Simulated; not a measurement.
```
Ti
1.0
     2.05586    2.05586    0.00000
    -2.05586    2.05586    0.00000
    -0.61676   -0.61676   13.13515
Ti
6
Direct
  0.86739 0.75000 0.39129
  0.13261 0.25000 0.60871
  0.67957 0.75000 0.76523
  0.22652 0.25000 0.92174
  0.77348 0.75000 0.07826
  0.32043 0.25000 0.23477
```

Space group P2₁/m; a point of a scan over the structure, not its minimum; not relaxed (largest force 0.4 eV/Å); computed pressure about −4 GPa in this cell; computed without spin polarisation; PAW files of the earlier set (soft_1).

All numbers below come from DFT PBE, scalar-relativistic, plane waves, PAW.

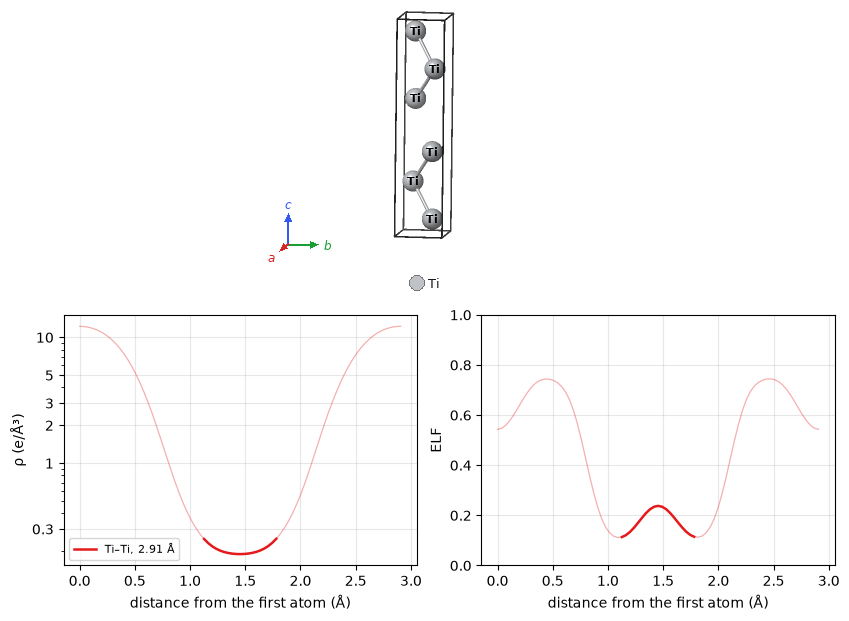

Ti. Valence charge density (pseudo) and electron localisation function along straight lines between neighbouring atoms. Thin, pale parts lie inside the atomic spheres. The structure is drawn too.

In a PAW calculation such maps are meaningful between the atoms, not at the nuclei.

Q: What can be read from the curves?

A: Ti–Ti (2.91 Å): ρ is about 0.19 e/Å³ halfway; the ELF is about 0.25 at the midpoint; no localised pair shows between them.

The PBE single point behind this (6 atoms in its input) took 39 s on 2 threads of Intel Xeon Platinum 8488C (Sapphire Rapids), with a peak memory of 1.3 GiB. Launch command: `dft run input.yaml --threads 2 --pin off --max-ram 4096MiB --backend cpu --events-out ev --progress --plain --runs-dir out`. The host was shared, so the time is rough. The program was a development build.
